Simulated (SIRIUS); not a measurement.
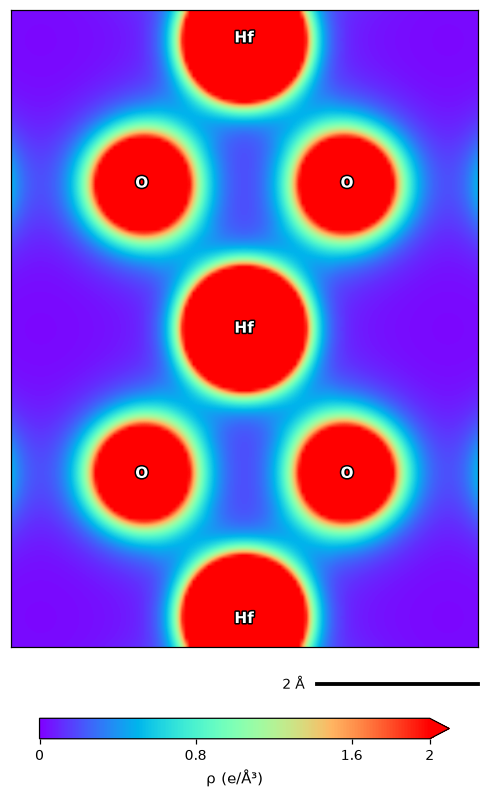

HfO2. Total electron density on the (011) plane of the conventional cell.

Space group Fm-3m.

The calculation used Kohn-Sham DFT of a periodic cell, PBEsol, all-electron FP-LAPW in SIRIUS.

The calculation treats all electrons.

```yaml
crystal:
  lattice:
    - [5.11500, 0.00000, 0.00000]
    - [0.00000, 5.11500, 0.00000]
    - [0.00000, 0.00000, 5.11500]
  atoms:
    - { symbol: Hf, position: [0.00000, 0.00000, 0.00000] }
    - { symbol: Hf, position: [0.50000, 0.50000, 0.00000] }
    - { symbol: Hf, position: [0.50000, 0.00000, 0.50000] }
    - { symbol: Hf, position: [0.00000, 0.50000, 0.50000] }
    - { symbol: O, position: [0.75000, 0.25000, 0.25000] }
    - { symbol: O, position: [0.25000, 0.75000, 0.25000] }
    - { symbol: O, position: [0.25000, 0.25000, 0.75000] }
    - { symbol: O, position: [0.75000, 0.75000, 0.75000] }
    - { symbol: O, position: [0.25000, 0.25000, 0.25000] }
    - { symbol: O, position: [0.75000, 0.75000, 0.25000] }
    - { symbol: O, position: [0.75000, 0.25000, 0.75000] }
    - { symbol: O, position: [0.25000, 0.75000, 0.75000] }
```

Read the bonding off the picture.

- The plane passes through Hf and O nuclei.
- Hf–O (2.21 Å): ρ at the midpoint is about 0.52 e/Å³.
- Between the atoms the lowest density in this plane is 0.02 e/Å³.

Metal or insulator at this level of theory?

It is gapped, with a Kohn–Sham gap of 3.7 eV on the k-point mesh (the band edges may lie off the mesh, which would make the gap smaller).

Run time: a run of the PBEsol single point behind this (3 atoms in its input) took 4.3 min on one thread of Arm Neoverse V1. The host was shared with other jobs, which can slow a run.
